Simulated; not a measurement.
**Run report: CH4S, single-point calculation**

CH4S, computed with RKS revPBE-D4/def2-TZVPPD.

The geometry comes from this level: PBE0-D4/def2-TZVP.

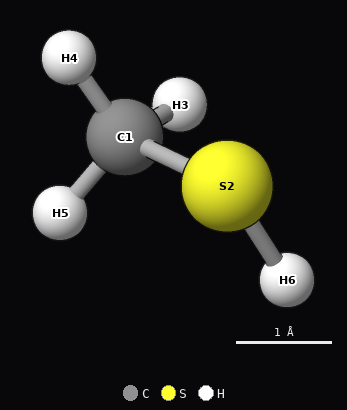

*The input geometry (ball-and-stick view, seen at a tilt; atoms are numbered from 1 in the order of the input).*

### The input
```yaml
crystal:
  periodic: [false, false, false]
  atoms:
    - {symbol: C, position_ang: [-0.172808, -0.119178, -1.672882]}
    - {symbol: S, position_ang: [-0.740055, 1.539021, -1.233199]}
    - {symbol: H, position_ang: [0.401828, -0.106067, -2.597656]}
    - {symbol: H, position_ang: [-1.071744, -0.715461, -1.828513]}
    - {symbol: H, position_ang: [0.408204, -0.568566, -0.868011]}
    - {symbol: H, position_ang: [0.471051, 2.103609, -1.105984]}
basis:
  gaussian: {orbitals: "def2-TZVPPD.json"}
hamiltonian: {xc: {name: revPBE}, dispersion: d4}
```

Hardware: 4 threads of Intel Xeon, 31 GiB of memory available, shared host.

Run as:
```bash
dft run in.yaml --threads 4 --pin off --events-out ev --progress --plain --max-ram 9574MiB
```

### What the program printed
```
Functional definition: revPBE
  name "revPBE"
  cite "Zhang & Yang, Phys. Rev. Lett. 80, 890 (1998) doi:10.1103/PhysRevLett.80.890"
  cite "Perdew, Burke & Ernzerhof, Phys. Rev. Lett. 77, 3865 (1996) doi:10.1103/PhysRevLett.77.3865"
  parameter kappa = 1.245
  parameter beta = 0.06672455060314922
  exchange = pbe_x(kappa = kappa, mu = beta*pi^2/3)
  correlation = pbe_c(beta = beta)
728 factors; their error is unknown
mean field evaluation 1: about -11929.8706 eV, gradient 5.2e1 eV
mean field evaluation 2: about -11919.4569 eV, gradient 7.6e1 eV
mean field evaluation 4: about -11936.1698 eV, gradient 3.9e0 eV
mean field evaluation 8: about -11936.2019 eV, gradient 4.5e-2 eV
mean field evaluation 16: about -11936.1771 eV, gradient 2.9e-5 eV
mean field -11936.17707475 eV, -438.6464168657 hartree, gradient 2.9e-5 eV, S^2 0.000000; 0 other end points of the search recorded, 0 dependent functions left out
reference -11936.17714084 eV, -438.6464192944 hartree; 13, 13 occupied and 143, 143 virtual orbitals, 728 factors
Total energy: -11936.42891247 eV, -438.6556717312 hartree
```

### Key numbers

```csv
quantity,value
outcome,converged
total energy,−11936.4289 eV
mean-field energy,−11936.1771 eV
dispersion energy,−0.2518 eV
SCF solution under orbital rotations,stable
wall time,0.96 s (CPU time 1.9 s)
peak memory,0.49 GiB
```
